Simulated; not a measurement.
SrMg: elastic-constant calculation

The run: elastic-constant calculation of SrMg (Pm-3m, 2 atoms in the cell). Method and program: DFT, PBEsol, plane waves, PAW, no spin polarisation.

The structure derives from an entry of the Crystallography Open Database. Figures and captions count atoms from 1; the log counts them from 0 in places.

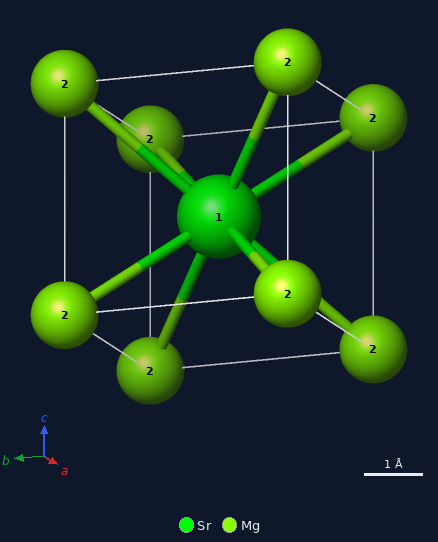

The structure as given in the input (ball-and-stick view of the cell of the calculation, seen at an oblique angle; atoms are numbered from 1 in the order of the input). Near neighbours in the crystal (not all of them lie inside the picture): Sr has 8 Mg at 3.58 Å; Mg has 8 Sr at 3.58 Å.

## Input
```yaml
crystal:
  lattice:
    - [4.13178238222, 0.0, 0.0]
    - [0.0, 4.13178238222, 0.0]
    - [0.0, 0.0, 4.13178238222]
  atoms:
    - { symbol: Sr, position: [0.5, 0.5, 0.5] }
    - { symbol: Mg, position: [0.0, 0.0, 0.0] }
kpoints:
  mp_grid: { grid: [12, 12, 12] }
scf:
  occupations: { method: fermi_dirac, width: 0.1 }
hamiltonian:
  xc: pbesol
  pseudopotentials: { kind: paw }
elastic:
  mode: relaxed_ion
  stencil: two_point
  amplitude: 0.005
basis:
  ecutwfc: "500 eV"
```

Machine: 1 thread of Arm Neoverse V2, 24 GiB of memory available, shared host.

Command:
```bash
dft run input.yaml --threads 1 --pin off --max-ram 2560MiB --backend cpu --events-out ev --progress --plain --runs-dir out
```

## Output
```
Engine: dft, aarch64-unknown-linux-gnu
Pseudopotentials: kind: paw
Pseudopotential: Sr, paw, valence charge 10, recommended cutoff 420 eV (normal), Sr.paw
Pseudopotential: Mg, paw, valence charge 10, recommended cutoff 420 eV (normal), Mg.paw
Functional definition: PBEsol
  exchange = pbesol_x
  correlation = pbesol_c
Crystal: 2 atoms, lattice volume = 70.536 Å³
Basis set: ecut = 500 eV, 1791 PW (Γ), exchange–correlation on 64×64×64 points (8 copies of the dense FFT grid, shifted against one another)
Bands: 14, of which v1, the nominal top of the filled ones, is band 10 counted from 1 (9 counted from 0)
Symmetry: 48 space group operations
Space group: Pm-3m (ITA 221), of the structure as read, at distance tolerance 4.1e-5 Å
k-points: 84 of 1728
Non-local potential: Sr, projectors of the file, l = 0: 3, l = 1: 2, l = 2: 2
Non-local potential: Mg, projectors of the file, l = 0: 3, l = 1: 2, l = 2: 1
PAW form: soft (Blöchl's): semilocal exchange-correlation on the pseudo side does not see the compensation charge
PAW frozen core: Sr, regenerated for the run's functional, and the local potential with it (the file was generated under x = pbe(κ = 0.804, μ = 0.2195149727645171), c = pbe(β = 0.06672455060314922))
PAW frozen core: Mg, regenerated for the run's functional, and the local potential with it (the file was generated under x = pbe(κ = 0.804, μ = 0.2195149727645171), c = pbe(β = 0.06672455060314922))
PAW one-centre angular grid: Sr, 110 points (default); XC on 64 Gauss nodes
PAW one-centre angular grid: Mg, 110 points (default); XC on 64 Gauss nodes
Initial density: superposition of atomic densities (neutral atoms: chi_scale 0, normalization atom), corrected by the library's trained network
Initial wavefunctions: pseudopotential atomic-orbital guess
Functional: x = pbesol(κ = 0.804, μ = 0.12345679012345678), c = pbesol(β = 0.046)
SCF iter   1: F=—  HF=-5404.420050 eV  |F-HF|=—  |Δ(HF+E_count)|=         —  Δρ=1.59e-3  dr2=1.33e-3  ethr=1.77e-3  ⟨swp⟩=7.0  Hψ=7609  notcnv=0
preconditioner: auto → Kerker (q_TF=auto, 2.211 Å⁻¹)  [metal: Δε(μ)=0.006 eV  Ē_g=3.884 eV  σ=0.100 eV  W_gap=0.01  n_scr=18 (ndim 8)  ℏωp=8.8 eV  f_vac=0.000  D(μ)=1.84/eV (n_scr^D=18)]
SCF iter   2: F=—  HF=-5404.419791 eV  |F-HF|=—  |Δ(HF+E_count)|=   2.59e-4  Δρ=7.83e-4  dr2=4.93e-4  ethr=6.64e-6  ⟨swp⟩=2.9  Hψ=3045  notcnv=0
SCF iter   3: F=—  HF=-5404.419678 eV  |F-HF|=—  |Δ(HF+E_count)|=   1.14e-4  Δρ=2.34e-4  dr2=6.51e-5  ethr=2.47e-6  ⟨swp⟩=2.0  Hψ=1933  notcnv=0
SCF iter   4: F=—  HF=-5404.419647 eV  |F-HF|=—  |Δ(HF+E_count)|=   3.01e-5  Δρ=1.41e-4  dr2=5.33e-6  ethr=3.26e-7  ⟨swp⟩=2.0  Hψ=2025  notcnv=0
SCF iter   5: F=—  HF=-5404.419642 eV  |F-HF|=—  |Δ(HF+E_count)|=   5.27e-6  Δρ=4.17e-5  dr2=9.40e-7  ethr=2.67e-8  ⟨swp⟩=2.0  Hψ=1805  notcnv=0
SCF iter   6: F=—  HF=-5404.419644 eV  |F-HF|=—  |Δ(HF+E_count)|=   1.71e-6  Δρ=5.43e-6  dr2=1.67e-8  ethr=4.70e-9  ⟨swp⟩=3.0  Hψ=2153  notcnv=0
SCF iter   7: F=—  HF=-5404.419644 eV  |F-HF|=—  |Δ(HF+E_count)|=   1.92e-9  Δρ=1.23e-6  dr2=1.06e-9  ethr=8.34e-11  ⟨swp⟩=2.0  Hψ=1374  notcnv=0
SCF iter   8: F=—  HF=-5404.419644 eV  |F-HF|=—  |Δ(HF+E_count)|=  2.80e-10  Δρ=2.52e-7  dr2=5.80e-11  ethr=5.32e-12  ⟨swp⟩=2.9  Hψ=2176  notcnv=0
SCF iter   9: F=—  HF=-5404.419644 eV  |F-HF|=—  |Δ(HF+E_count)|=  7.28e-12  Δρ=3.75e-8  dr2=9.50e-13  ethr=2.90e-13 (applied; sched 1.00e-12)  ⟨swp⟩=2.1  Hψ=1515  notcnv=0
SCF iter  10: F=-5404.419644 eV  HF=-5404.419644 eV  |F-HF|=0.00e0  |Δ(HF+E_count)|=  1.82e-12  Δρ=6.44e-9  dr2=2.05e-14  ethr=1.00e-12  ⟨swp⟩=5.1  Hψ=4568  notcnv=0
SCF 1 converged in 10 iterations: F = -5404.419644 eV  dr2 = 2.05e-14
  greatest PAW one-centre occupation: 1.000 electrons in one spin orbital (limit 2), on the Mg atom at site 1 (counted from 0), in its partial waves of l = 0
Crystal: 2 atoms, lattice volume = 70.184 Å³
Symmetry: 16 space group operations
k-points: 196 of 1728
Initial density: handed on by an earlier stage of this run
Initial wavefunctions: those handed on with the density
iter 1 solved again at ethr=4.43e-7 eV; its pass at ethr=3.10e-3 eV (dr2=8.87e-5 eV) is discarded
SCF iter   1: F=—  HF=-5404.419501 eV  |F-HF|=—  |Δ(HF+E_count)|=         —  Δρ=1.18e-4  dr2=1.72e-5  ethr=4.43e-7  ⟨swp⟩=3.4  Hψ=19622  notcnv=0
preconditioner: auto → Kerker (q_TF=auto, 2.213 Å⁻¹)  [metal: Δε(μ)=0.006 eV  Ē_g=3.897 eV  σ=0.100 eV  W_gap=0.01  n_scr=18 (ndim 8)  ℏωp=8.9 eV  f_vac=0.000  D(μ)=1.83/eV (n_scr^D=18)]
SCF iter   2: F=—  HF=-5404.419487 eV  |F-HF|=—  |Δ(HF+E_count)|=   1.34e-5  Δρ=7.70e-5  dr2=8.03e-6  ethr=8.62e-8  ⟨swp⟩=1.0  Hψ=2756  notcnv=0
SCF iter   3: F=—  HF=-5404.419481 eV  |F-HF|=—  |Δ(HF+E_count)|=   6.20e-6  Δρ=1.17e-5  dr2=1.44e-7  ethr=4.01e-8  ⟨swp⟩=2.0  Hψ=3179  notcnv=0
SCF iter   4: F=—  HF=-5404.419486 eV  |F-HF|=—  |Δ(HF+E_count)|=   4.83e-6  Δρ=5.30e-6  dr2=2.83e-8  ethr=7.22e-10  ⟨swp⟩=2.0  Hψ=4740  notcnv=0
SCF iter   5: F=—  HF=-5404.419486 eV  |F-HF|=—  |Δ(HF+E_count)|=   5.51e-9  Δρ=1.26e-6  dr2=1.12e-9  ethr=1.42e-10  ⟨swp⟩=2.2  Hψ=3438  notcnv=0
SCF iter   6: F=—  HF=-5404.419486 eV  |F-HF|=—  |Δ(HF+E_count)|=  1.66e-10  Δρ=2.48e-7  dr2=7.40e-11  ethr=5.58e-12  ⟨swp⟩=2.1  Hψ=4693  notcnv=0
SCF iter   7: F=—  HF=-5404.419486 eV  |F-HF|=—  |Δ(HF+E_count)|=  1.46e-11  Δρ=7.40e-8  dr2=4.64e-12  ethr=3.70e-13 (applied; sched 1.00e-12)  ⟨swp⟩=2.1  Hψ=3300  notcnv=0
SCF iter   8: F=—  HF=-5404.419486 eV  |F-HF|=—  |Δ(HF+E_count)|=  1.82e-12  Δρ=1.94e-8  dr2=1.97e-13  ethr=2.32e-14 (applied; sched 1.00e-12)  ⟨swp⟩=2.1  Hψ=4135  notcnv=0
SCF iter   9: F=-5404.419486 eV  HF=-5404.419486 eV  |F-HF|=0.00e0  |Δ(HF+E_count)|=    0.00e0  Δρ=4.91e-9  dr2=1.08e-14  ethr=1.00e-12  ⟨swp⟩=5.0  Hψ=9923  notcnv=0
SCF 2 converged in 9 iterations: F = -5404.419486 eV  dr2 = 1.08e-14
Crystal: 2 atoms, lattice volume = 70.889 Å³
Basis set: ecut = 500 eV, 1799 PW (Γ), exchange–correlation on 64×64×64 points (8 copies of the dense FFT grid, shifted against one another)
iter 1 solved again at ethr=2.10e-11 eV; its pass at ethr=3.10e-3 eV (dr2=4.19e-9 eV) is discarded
SCF iter   1: F=—  HF=-5404.419517 eV  |F-HF|=—  |Δ(HF+E_count)|=         —  Δρ=2.83e-6  dr2=3.36e-9  ethr=2.10e-11  ⟨swp⟩=3.9  Hψ=20245  notcnv=0
preconditioner: auto → Kerker (q_TF=auto, 2.210 Å⁻¹)  [metal: Δε(μ)=0.008 eV  Ē_g=3.879 eV  σ=0.100 eV  W_gap=0.02  n_scr=18 (ndim 8)  ℏωp=8.8 eV  f_vac=0.000  D(μ)=1.85/eV (n_scr^D=18)]
SCF iter   2: F=—  HF=-5404.419502 eV  |F-HF|=—  |Δ(HF+E_count)|=   1.46e-5  Δρ=1.62e-6  dr2=1.34e-9  ethr=1.68e-11  ⟨swp⟩=2.0  Hψ=4747  notcnv=0
SCF iter   3: F=—  HF=-5404.419502 eV  |F-HF|=—  |Δ(HF+E_count)|=   2.09e-9  Δρ=3.77e-7  dr2=5.84e-11  ethr=6.70e-12  ⟨swp⟩=2.4  Hψ=4406  notcnv=0
SCF iter   4: F=—  HF=-5404.419502 eV  |F-HF|=—  |Δ(HF+E_count)|=  1.64e-11  Δρ=1.58e-7  dr2=1.34e-11  ethr=2.92e-13 (applied; sched 1.00e-12)  ⟨swp⟩=2.0  Hψ=3528  notcnv=0
SCF iter   5: F=—  HF=-5404.419502 eV  |F-HF|=—  |Δ(HF+E_count)|=  7.28e-12  Δρ=3.88e-8  dr2=7.97e-13  ethr=6.72e-14 (applied; sched 1.00e-12)  ⟨swp⟩=2.0  Hψ=4751  notcnv=0
SCF iter   6: F=-5404.419502 eV  HF=-5404.419502 eV  |F-HF|=1.82e-12  |Δ(HF+E_count)|=    0.00e0  Δρ=7.90e-9  dr2=7.02e-14  ethr=1.00e-12  ⟨swp⟩=5.0  Hψ=10592  notcnv=0
SCF 3 converged in 6 iterations: F = -5404.419502 eV  dr2 = 7.02e-14
Symmetry: 8 space group operations
k-points: 301 of 1728
iter 1 solved again at ethr=2.59e-7 eV; its pass at ethr=3.10e-3 eV (dr2=5.19e-5 eV) is discarded
SCF iter   1: F=—  HF=-5404.419541 eV  |F-HF|=—  |Δ(HF+E_count)|=         —  Δρ=5.84e-5  dr2=2.33e-6  ethr=2.59e-7  ⟨swp⟩=3.1  Hψ=29826  notcnv=0
preconditioner: auto → Kerker (q_TF=auto, 2.211 Å⁻¹)  [metal: Δε(μ)=0.004 eV  Ē_g=3.888 eV  σ=0.100 eV  W_gap=0.01  n_scr=18 (ndim 8)  ℏωp=8.8 eV  f_vac=0.000  D(μ)=1.84/eV (n_scr^D=18)]
SCF iter   2: F=—  HF=-5404.419530 eV  |F-HF|=—  |Δ(HF+E_count)|=   1.16e-5  Δρ=3.95e-5  dr2=1.12e-6  ethr=1.16e-8  ⟨swp⟩=1.9  Hψ=5141  notcnv=0
SCF iter   3: F=—  HF=-5404.419530 eV  |F-HF|=—  |Δ(HF+E_count)|=   8.03e-8  Δρ=5.55e-6  dr2=1.03e-8  ethr=5.62e-9  ⟨swp⟩=1.3  Hψ=4542  notcnv=0
SCF iter   4: F=—  HF=-5404.419530 eV  |F-HF|=—  |Δ(HF+E_count)|=   4.81e-9  Δρ=1.95e-6  dr2=2.21e-9  ethr=5.17e-11  ⟨swp⟩=2.1  Hψ=7432  notcnv=0
SCF iter   5: F=—  HF=-5404.419530 eV  |F-HF|=—  |Δ(HF+E_count)|=  2.33e-10  Δρ=4.35e-7  dr2=5.94e-11  ethr=1.10e-11  ⟨swp⟩=3.0  Hψ=7524  notcnv=0
SCF iter   6: F=—  HF=-5404.419530 eV  |F-HF|=—  |Δ(HF+E_count)|=  1.09e-11  Δρ=1.66e-7  dr2=6.21e-12  ethr=2.97e-13 (applied; sched 1.00e-12)  ⟨swp⟩=2.4  Hψ=6518  notcnv=0
SCF iter   7: F=—  HF=-5404.419530 eV  |F-HF|=—  |Δ(HF+E_count)|=  5.46e-12  Δρ=2.47e-8  dr2=4.24e-13  ethr=3.10e-14 (applied; sched 1.00e-12)  ⟨swp⟩=2.0  Hψ=7279  notcnv=0
SCF iter   8: F=-5404.419530 eV  HF=-5404.419530 eV  |F-HF|=9.09e-13  |Δ(HF+E_count)|=  9.09e-13  Δρ=5.29e-9  dr2=2.35e-14  ethr=1.00e-12  ⟨swp⟩=5.0  Hψ=15327  notcnv=0
SCF 4 converged in 8 iterations: F = -5404.419530 eV  dr2 = 2.35e-14
iter 1 solved again at ethr=1.66e-11 eV; its pass at ethr=3.10e-3 eV (dr2=3.32e-9 eV) is discarded
SCF iter   1: F=—  HF=-5404.419543 eV  |F-HF|=—  |Δ(HF+E_count)|=         —  Δρ=1.69e-6  dr2=3.48e-9  ethr=1.66e-11  ⟨swp⟩=3.1  Hψ=29836  notcnv=0
SCF iter   2: F=—  HF=-5404.419530 eV  |F-HF|=—  |Δ(HF+E_count)|=   1.31e-5  Δρ=1.07e-6  dr2=1.64e-9  ethr=1.66e-11  ⟨swp⟩=2.0  Hψ=7285  notcnv=0
SCF iter   3: F=—  HF=-5404.419530 eV  |F-HF|=—  |Δ(HF+E_count)|=   1.12e-9  Δρ=4.11e-7  dr2=7.94e-11  ethr=8.21e-12  ⟨swp⟩=2.1  Hψ=4995  notcnv=0
SCF iter   4: F=—  HF=-5404.419530 eV  |F-HF|=—  |Δ(HF+E_count)|=  3.46e-11  Δρ=1.94e-7  dr2=1.05e-11  ethr=3.97e-13 (applied; sched 1.00e-12)  ⟨swp⟩=2.0  Hψ=7101  notcnv=0
SCF iter   5: F=—  HF=-5404.419530 eV  |F-HF|=—  |Δ(HF+E_count)|=  3.82e-11  Δρ=2.54e-8  dr2=4.78e-13  ethr=5.23e-14 (applied; sched 1.00e-12)  ⟨swp⟩=2.0  Hψ=7264  notcnv=0
SCF iter   6: F=-5404.419530 eV  HF=-5404.419530 eV  |F-HF|=9.09e-13  |Δ(HF+E_count)|=    0.00e0  Δρ=6.45e-9  dr2=6.58e-14  ethr=1.00e-12  ⟨swp⟩=5.0  Hψ=15117  notcnv=0
SCF 5 converged in 6 iterations: F = -5404.419530 eV  dr2 = 6.58e-14
SCF converged after 10 iterations
Free energy (F): -5404.419644 eV
Harris-Foulkes:  -5404.419644 eV  (|F-HF|=0.00e0)
Internal energy: -5404.360324 eV  (E = F + TS)
E sigma→0 (E₀):  -5404.389984 eV
Entropy (-TS):   -0.059320 eV (-29.660 meV/atom)
Fermi energy:    5.625660 eV
--- Per-component energies (eV) ---
  E_band       = -479.601710
  E_kinetic    = 317.823980
  E_local      = -2427.722875  (includes V_loc(G=0)·N_el)
  E_nonlocal   = 300.476415
  E_hartree    = 797.346361
  E_xc         = -198.089245
  E_vxc        = -195.743223  (∫ρ·V_xc dr)
  E_paw        = -2926.081499  (= ΣΔE_a)
  E_vpaw       = -69.128726  (= ΣTr[D̂ρ^β])
  E_aug_tail   = -0.000002  (compensation charges beyond the density's cutoff)
  E_ewald      = -1268.306669
  E_core_change = 0.193210  (= ΣΔE_core)
  E_smearing   = -0.059320  (= −TS)
  E_closure    = -0.000000  (closes the sum)
  Σ components = -5404.419644   (vs F -5404.419644, Δ=0.00e0)
--- Forces (eV/Å), atoms counted from 1 ---
  atom   1  Sr     0.00000000     0.00000000     0.00000000
  atom   2  Mg    -0.00000000    -0.00000000    -0.00000000
  max |Σ_I F_I| component: 6.89e-30 eV/Å
--- Stress (GPa, compression-positive) ---
        0.003076      -0.000000       0.000000
       -0.000000       0.003076       0.000000
        0.000000       0.000000       0.003076
  P = ⅓ Tr σ = 0.0031 GPa (0.031 kbar)
--- Band table (eV; the first three rows and the last of 84) ---
  k-point 0: bands = ["-70.0096", "-36.9524", "-36.9524", "-36.9524", "-30.1494", "-12.1234", "-12.1234", "-12.1234", "0.7727", "6.4621", "6.4621", "9.4171", "9.4171", "9.4171"]
  k-point 1: bands = ["-70.0096", "-36.9524", "-36.9524", "-36.9524", "-30.1489", "-12.1348", "-12.1224", "-12.1224", "0.8469", "6.3745", "6.5050", "9.1803", "9.1803", "9.2793"]
  k-point 2: bands = ["-70.0096", "-36.9525", "-36.9523", "-36.9523", "-30.1474", "-12.1659", "-12.1197", "-12.1197", "1.0658", "6.0455", "6.6297", "8.7799", "8.7799", "9.1800"]
  k-point 83: bands = ["-70.0096", "-36.9529", "-36.9529", "-36.9529", "-30.1262", "-12.2445", "-12.2445", "-12.2445", "5.0752", "5.0752", "5.0752", "6.3086", "8.8123", "8.8123"]
--- Elastic constants: 2 strain directions × 2 members + reference (group order 48) ---
  dense FFT box of the reference and of every strained cell: 32×32×32
  strains applied: 11, 23; error gains: componentwise 1.00 (the most a stress slope's error grows in a printed constant), spectral 1.73 (1 for all six strains in a standard setting)
  C = ∂σ_k/∂η_j (tension-positive GPa; Voigt order 11 22 33 23 13 12):
        27.214     17.833     17.833     -0.000     -0.000     -0.000
        17.833     27.214     17.833     -0.000     -0.000     -0.000
        17.833     17.833     27.214     -0.000     -0.000     -0.000
        -0.000     -0.000     -0.000     20.739      0.000      0.000
         0.000      0.000     -0.000      0.000     20.739      0.000
        -0.000     -0.000     -0.000      0.000      0.000     20.739
  reference stress σ⁰ (GPa):     -0.003     -0.003     -0.003     -0.000     -0.000      0.000
  C* (energy form; C + prestress term) asymmetry max|C*_kj − C*_jk| = 3.553e-15 GPa — a small one proves nothing (zero by symmetry where the batch's group is 432, −43m or m−3m); a large one is finite-difference/SCF noise where every solve meets its electron count
  moduli (Voigt/Reuss/Hill, GPa): K = 20.96/20.96/20.96   G = 14.32/8.76/11.54   E = 29.25   ν = 0.267
  mechanically stable: yes (min eigenvalue of sym C = 9.38 GPa)
  strain η (Voigt 11):  stress-route row diagonal C_11 = 27.21 GPa, energy-path curvature d²(F+E_count+ΔE)/dδ²/Ω₀ = 27.21 GPa
         δ    σ_11 (GPa)             F (eV)   n_scf  n_hpsi   n_pw
    -5.000e-3      -0.1410       -5404.4194861       9   58930   1806   relax 0 steps, max|allowed force component| 3.20e-31 eV/Å
     5.000e-3       0.1312       -5404.4195022       6   51421   1856   relax 0 steps, max|allowed force component| 2.71e-31 eV/Å
  strain η (Voigt 23):  stress-route row diagonal C_44 = 20.74 GPa, energy-path curvature d²(F+E_count+ΔE)/dδ²/Ω₀ = 20.74 GPa
         δ    σ_23 (GPa)             F (eV)   n_scf  n_hpsi   n_pw
    -5.000e-3      -0.1037       -5404.4195297       8   88435   1812   relax 0 steps, max|allowed force component| 4.93e-30 eV/Å
     5.000e-3       0.1037       -5404.4195297       6   76424   1812   relax 0 steps, max|allowed force component| 1.28e-30 eV/Å
```

## File elastic.tsv
```
# convention: tension-positive GPa; Voigt order 11 22 33 23 13 12; engineering shear strains; stresses and constants hold the Pulay correction, whose part of sigma0, of c and of each member's stress the lines and columns named pulay_correction_..._gpa give (of
# sigma0_gpa = -3.0762687090e-3 -3.0762687090e-3 -3.0762687090e-3 -5.7902779576e-18 -0.0000000000e0 1.7370833873e-17
# pulay_correction_sigma0_gpa = -1.1221017483e-3 -1.1221017483e-3 -1.1221017483e-3 -0.0000000000e0 -0.0000000000e0 -8.8352629969e-23
# c_energy_asymmetry_gpa = 3.5527136788e-15
# group_order = 48
# error_gain_componentwise = 1.0000000000e0	error_gain_spectral = 1.7320508076e0
# k_voigt_gpa = 2.0959808016e1	k_reuss_gpa = 2.0959808016e1	k_hill_gpa = 2.0959808016e1
# g_voigt_gpa = 1.4319577020e1	g_reuss_gpa = 8.7564082004e0	g_hill_gpa = 1.1537992610e1
# youngs_gpa = 2.9247279572e1	poisson = 2.6743362384e-1
# min_eigenvalue_gpa = 9.3818964167e0	stable = true
# k	c_k1_gpa	c_k2_gpa	c_k3_gpa	c_k4_gpa	c_k5_gpa	c_k6_gpa	c_energy_k1_gpa	c_energy_k2_gpa	c_energy_k3_gpa	c_energy_k4_gpa	c_energy_k5_gpa	c_energy_k6_gpa	pulay_correction_c_k1_gpa	pulay_correction_c_k2_gpa	pulay_correction_c_k3_gpa	pulay_correction_c_k4_gpa	pu
```

## Summary

```csv
quantity,value
outcome,converged
space group (tolerance 0.01 Å),Pm-3m (221)
electrons treated,20
free energy,−5404.4196 eV
Fermi energy,5.626 eV
pressure,0.00 GPa
largest force (length of the vector),under 0.001 eV/Å
wall time,58 s
peak memory,0.6 GiB
```

Settings chosen away from the usual ones: basis.ecutwfc = "500 eV".
